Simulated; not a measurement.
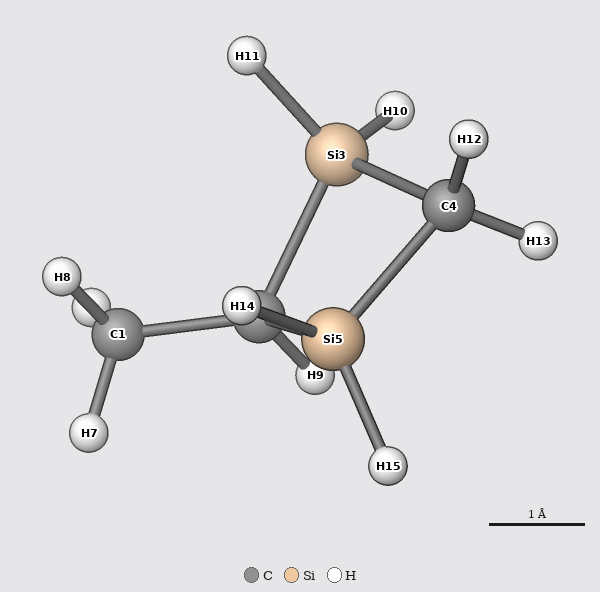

*The input geometry (ball-and-stick view, seen at a tilt; atoms are numbered from 1 in the order of the input).*

Bond lengths as drawn: C–C 1.52 Å, C–H 1.09 to 1.10 Å, C–Si 1.89 to 1.90 Å and H–Si 1.49 Å.

**Molecular dynamics, with input and output: C3H10Si2 (part 1 of 2)**

- system: C3H10Si2, SMILES CC1[SiH2]C[SiH2]1
- method: RKS PBE/def2-SVP

The geometry comes from this level: PBE0-D4/def2-TZVP. Figures and captions count atoms from 1; the log counts them from 0 in places.

Input file:
```yaml
crystal:
  periodic: [false, false, false]
  atoms:
    - {symbol: C, position_ang: [-1.397584, -0.058830, 1.551781]}
    - {symbol: C, position_ang: [-0.211256, 0.350962, 0.695556]}
    - {symbol: Si, position_ang: [1.124349, -0.882970, 0.152162]}
    - {symbol: C, position_ang: [1.301546, -0.007507, -1.515163]}
    - {symbol: Si, position_ang: [-0.383884, 0.768556, -1.147730]}
    - {symbol: H, position_ang: [-1.089540, -0.366344, 2.555352]}
    - {symbol: H, position_ang: [-2.116670, 0.756984, 1.669978]}
    - {symbol: H, position_ang: [-1.933066, -0.900488, 1.105148]}
    - {symbol: H, position_ang: [0.323497, 1.197435, 1.150121]}
    - {symbol: H, position_ang: [2.346031, -0.977094, 1.001230]}
    - {symbol: H, position_ang: [0.554214, -2.250066, -0.009229]}
    - {symbol: H, position_ang: [1.410145, -0.614461, -2.412104]}
    - {symbol: H, position_ang: [2.100004, 0.739103, -1.493445]}
    - {symbol: H, position_ang: [-1.489831, -0.011442, -1.771025]}
    - {symbol: H, position_ang: [-0.559653, 2.205564, -1.503231]}
basis:
  gaussian: {orbitals: def2-SVP}
hamiltonian: {xc: {name: PBE}}
md: {timestep: 0.5 fs, n_steps: 50, ensemble: nvt_langevin, temperature: 500, initial_velocities: maxwell_boltzmann, friction: 0.01, seed: 764}
```

Launched with:
```bash
dft run in.yaml --threads 4 --pin off --events-out ev --progress --plain --max-ram 10444MiB
```

What the program printed:
```
Functional definition: PBE
  name "PBE"
  cite "Perdew, Burke & Ernzerhof, Phys. Rev. Lett. 77, 3865 (1996) doi:10.1103/PhysRevLett.77.3865"
  parent pbe
  parameter kappa = 0.804
  parameter beta = 0.06672455060314922
  exchange = pbe_x(kappa = kappa, mu = beta*pi^2/3)
  correlation = pbe_c(beta = beta)
1446 factors; their error is unknown
mean field evaluation 1: about -18993.4988 eV, gradient 7.7e1 eV
mean field evaluation 2: about -18959.4312 eV, gradient 1.3e2 eV
mean field evaluation 4: about -19008.7542 eV, gradient 9.8e0 eV
mean field evaluation 8: about -19008.9968 eV, gradient 1.9e-1 eV
mean field evaluation 16: about -19008.9022 eV, gradient 2.3e-4 eV
mean field -19008.90219043 eV, -698.5642708016 hartree, gradient 2.3e-5 eV, S^2 0.000000; 0 other end points of the search recorded, 0 dependent functions left out
the calculation of the forces begins
reference -19008.90223123 eV, -698.5642723011 hartree; 28, 28 occupied and 100, 100 virtual orbitals, 1446 factors
md step     0: t =     0.00 fs  T =   466.7 K  F+E_penalty+E_count = -19008.90219043 eV  E_kin = 0.904820 eV  (28 SCF iters)
these checks for a lower state are left out or cut short: starts, cluster_reference, orbital_swaps, neighbouring_geometries, increment
1446 factors; their error is unknown
mean field -19008.88887872 eV, -698.5637816053 hartree, gradient 1.6e-5 eV, S^2 0.000000; 0 other end points of the search recorded, 0 dependent functions left out
the calculation of the forces begins
reference -19008.88891947 eV, -698.5637831028 hartree; 28, 28 occupied and 100, 100 virtual orbitals, 1446 factors
md step     1: t =     0.50 fs  T =   451.7 K  F+E_penalty+E_count = -19008.88887872 eV  E_kin = 0.875744 eV  (31 SCF iters)
[... from here on the SCF iterations and repeated set-up lines of each step are left out, up to the last step ...]
md step     2: t =     1.00 fs  T =   427.8 K  F+E_penalty+E_count = -19008.85948964 eV  E_kin = 0.829412 eV  (30 SCF iters)
md step     3: t =     1.50 fs  T =   388.6 K  F+E_penalty+E_count = -19008.81900190 eV  E_kin = 0.753503 eV  (30 SCF iters)
md step     4: t =     2.00 fs  T =   366.0 K  F+E_penalty+E_count = -19008.77340824 eV  E_kin = 0.709649 eV  (30 SCF iters)
md step     5: t =     2.50 fs  T =   372.4 K  F+E_penalty+E_count = -19008.73142847 eV  E_kin = 0.722015 eV  (31 SCF iters)
md step     6: t =     3.00 fs  T =   364.7 K  F+E_penalty+E_count = -19008.69296253 eV  E_kin = 0.707200 eV  (31 SCF iters)
md step     7: t =     3.50 fs  T =   354.8 K  F+E_penalty+E_count = -19008.65801603 eV  E_kin = 0.687973 eV  (31 SCF iters)
md step     8: t =     4.00 fs  T =   333.8 K  F+E_penalty+E_count = -19008.62796009 eV  E_kin = 0.647253 eV  (32 SCF iters)
md step     9: t =     4.50 fs  T =   332.9 K  F+E_penalty+E_count = -19008.59892020 eV  E_kin = 0.645434 eV  (32 SCF iters)
md step    10: t =     5.00 fs  T =   329.3 K  F+E_penalty+E_count = -19008.56941744 eV  E_kin = 0.638479 eV  (32 SCF iters)
md step    11: t =     5.50 fs  T =   315.5 K  F+E_penalty+E_count = -19008.54135643 eV  E_kin = 0.611665 eV  (32 SCF iters)
md step    12: t =     6.00 fs  T =   300.0 K  F+E_penalty+E_count = -19008.51349713 eV  E_kin = 0.581683 eV  (31 SCF iters)
md step    13: t =     6.50 fs  T =   282.8 K  F+E_penalty+E_count = -19008.48747783 eV  E_kin = 0.548408 eV  (30 SCF iters)
md step    14: t =     7.00 fs  T =   281.2 K  F+E_penalty+E_count = -19008.46522499 eV  E_kin = 0.545213 eV  (30 SCF iters)
md step    15: t =     7.50 fs  T =   295.6 K  F+E_penalty+E_count = -19008.44446079 eV  E_kin = 0.573228 eV  (30 SCF iters)
md step    16: t =     8.00 fs  T =   309.5 K  F+E_penalty+E_count = -19008.42038809 eV  E_kin = 0.600097 eV  (30 SCF iters)
md step    17: t =     8.50 fs  T =   290.6 K  F+E_penalty+E_count = -19008.39007862 eV  E_kin = 0.563464 eV  (31 SCF iters)
md step    18: t =     9.00 fs  T =   296.2 K  F+E_penalty+E_count = -19008.36005358 eV  E_kin = 0.574241 eV  (30 SCF iters)
md step    19: t =     9.50 fs  T =   286.0 K  F+E_penalty+E_count = -19008.33183783 eV  E_kin = 0.554622 eV  (31 SCF iters)
md step    20: t =    10.00 fs  T =   261.7 K  F+E_penalty+E_count = -19008.31097002 eV  E_kin = 0.507479 eV  (32 SCF iters)
md step    21: t =    10.50 fs  T =   258.3 K  F+E_penalty+E_count = -19008.30493938 eV  E_kin = 0.500781 eV  (32 SCF iters)
md step    22: t =    11.00 fs  T =   247.1 K  F+E_penalty+E_count = -19008.31181977 eV  E_kin = 0.479137 eV  (32 SCF iters)
md step    23: t =    11.50 fs  T =   269.3 K  F+E_penalty+E_count = -19008.32745091 eV  E_kin = 0.522234 eV  (32 SCF iters)
md step    24: t =    12.00 fs  T =   286.8 K  F+E_penalty+E_count = -19008.34900813 eV  E_kin = 0.556008 eV  (31 SCF iters)
md step    25: t =    12.50 fs  T =   298.4 K  F+E_penalty+E_count = -19008.37011144 eV  E_kin = 0.578504 eV  (31 SCF iters)
md step    26: t =    13.00 fs  T =   302.3 K  F+E_penalty+E_count = -19008.38851935 eV  E_kin = 0.586194 eV  (31 SCF iters)
md step    27: t =    13.50 fs  T =   326.9 K  F+E_penalty+E_count = -19008.40221418 eV  E_kin = 0.633805 eV  (31 SCF iters)
md step    28: t =    14.00 fs  T =   344.8 K  F+E_penalty+E_count = -19008.40494395 eV  E_kin = 0.668618 eV  (32 SCF iters)
md step    29: t =    14.50 fs  T =   334.9 K  F+E_penalty+E_count = -19008.39319415 eV  E_kin = 0.649332 eV  (32 SCF iters)
md step    30: t =    15.00 fs  T =   326.5 K  F+E_penalty+E_count = -19008.36967421 eV  E_kin = 0.633039 eV  (32 SCF iters)
md step    31: t =    15.50 fs  T =   316.6 K  F+E_penalty+E_count = -19008.34074570 eV  E_kin = 0.613800 eV  (32 SCF iters)
md step    32: t =    16.00 fs  T =   293.2 K  F+E_penalty+E_count = -19008.31481795 eV  E_kin = 0.568503 eV  (32 SCF iters)
md step    33: t =    16.50 fs  T =   284.8 K  F+E_penalty+E_count = -19008.29877367 eV  E_kin = 0.552286 eV  (32 SCF iters)
md step    34: t =    17.00 fs  T =   289.4 K  F+E_penalty+E_count = -19008.29481904 eV  E_kin = 0.561149 eV  (32 SCF iters)
md step    35: t =    17.50 fs  T =   293.2 K  F+E_penalty+E_count = -19008.30332628 eV  E_kin = 0.568567 eV  (32 SCF iters)
md step    36: t =    18.00 fs  T =   328.5 K  F+E_penalty+E_count = -19008.32010902 eV  E_kin = 0.636982 eV  (31 SCF iters)
md step    37: t =    18.50 fs  T =   358.2 K  F+E_penalty+E_count = -19008.33800234 eV  E_kin = 0.694444 eV  (30 SCF iters)
md step    38: t =    19.00 fs  T =   383.2 K  F+E_penalty+E_count = -19008.34882780 eV  E_kin = 0.742908 eV  (31 SCF iters)
md step    39: t =    19.50 fs  T =   395.3 K  F+E_penalty+E_count = -19008.34721391 eV  E_kin = 0.766517 eV  (32 SCF iters)
md step    40: t =    20.00 fs  T =   373.1 K  F+E_penalty+E_count = -19008.33608085 eV  E_kin = 0.723455 eV  (32 SCF iters)
md step    41: t =    20.50 fs  T =   353.7 K  F+E_penalty+E_count = -19008.32394912 eV  E_kin = 0.685760 eV  (31 SCF iters)
md step    42: t =    21.00 fs  T =   369.8 K  F+E_penalty+E_count = -19008.32046989 eV  E_kin = 0.716960 eV  (32 SCF iters)
md step    43: t =    21.50 fs  T =   377.6 K  F+E_penalty+E_count = -19008.32977884 eV  E_kin = 0.732126 eV  (32 SCF iters)
md step    44: t =    22.00 fs  T =   407.0 K  F+E_penalty+E_count = -19008.35106429 eV  E_kin = 0.789107 eV  (31 SCF iters)
md step    45: t =    22.50 fs  T =   407.0 K  F+E_penalty+E_count = -19008.37380164 eV  E_kin = 0.789151 eV  (32 SCF iters)
md step    46: t =    23.00 fs  T =   432.6 K  F+E_penalty+E_count = -19008.38856458 eV  E_kin = 0.838848 eV  (32 SCF iters)
md step    47: t =    23.50 fs  T =   440.8 K  F+E_penalty+E_count = -19008.39189097 eV  E_kin = 0.854657 eV  (31 SCF iters)
md step    48: t =    24.00 fs  T =   416.1 K  F+E_penalty+E_count = -19008.38128404 eV  E_kin = 0.806693 eV  (31 SCF iters)
md step    49: t =    24.50 fs  T =   427.6 K  F+E_penalty+E_count = -19008.35885022 eV  E_kin = 0.829134 eV  (31 SCF iters)
these checks for a lower state are left out or cut short: starts, cluster_reference, orbital_swaps, neighbouring_geometries, increment
1446 factors; their error is unknown
mean field -19008.32712009 eV, -698.5431373563 hartree, gradient 2.0e-5 eV, S^2 0.000000; 0 other end points of the search recorded, 0 dependent functions left out
the calculation of the forces begins
reference -19008.32716128 eV, -698.5431388701 hartree; 28, 28 occupied and 100, 100 virtual orbitals, 1446 factors
1446 factors; their error is unknown
mean field evaluation 416: about -19008.1041 eV, gradient 1.1e1 eV
mean field -19008.32712009 eV, -698.5431373563 hartree, gradient 2.2e-5 eV, S^2 0.000000; 1 other end points of the search recorded, 0 dependent functions left out
the calculation of the forces begins
reference -19008.32716128 eV, -698.5431388701 hartree; 28, 28 occupied and 100, 100 virtual orbitals, 1446 factors
md step    50: t =    25.00 fs  T =   427.4 K  F+E_penalty+E_count = -19008.32712009 eV  E_kin = 0.828773 eV  (29 SCF iters)
```

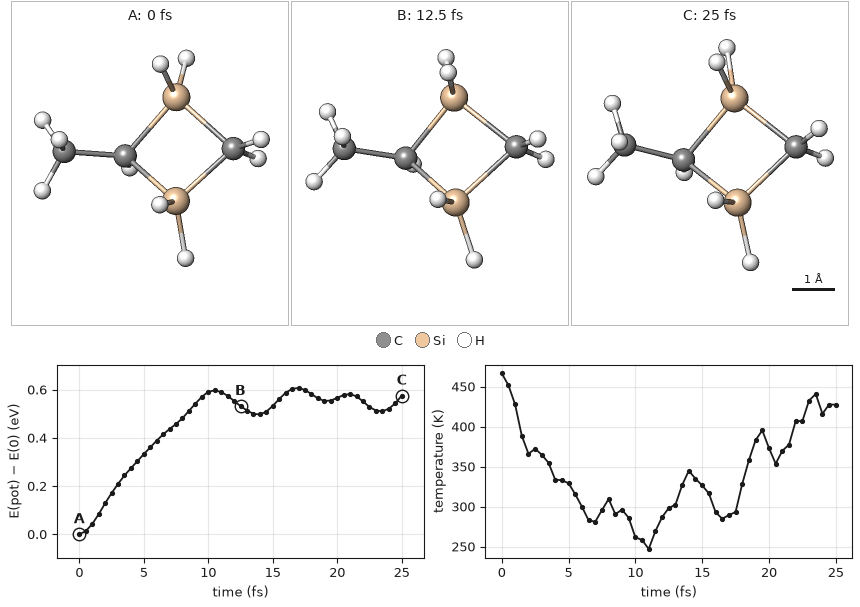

*Frames of the molecular dynamics (ball-and-stick, seen at a tilt) above the curves, on which the letters mark them.*

The trajectory kept here has 51 frames over 25 fs. The temperature starts at 467 K, ranges from 247 to 467 K and averages 358 K over the second half. The potential energy ends 0.575 eV above its first value. After an unweighted best fit of the last frame on the first, the root-mean-square displacement is 0.25 Å, and H10 has moved furthest (0.48 Å).

Timing: the run behind this (15 atoms in its input) took 45 s of wall time on 4 threads of Intel Xeon 6975P-C. The host was shared with other jobs. The program was a development build.
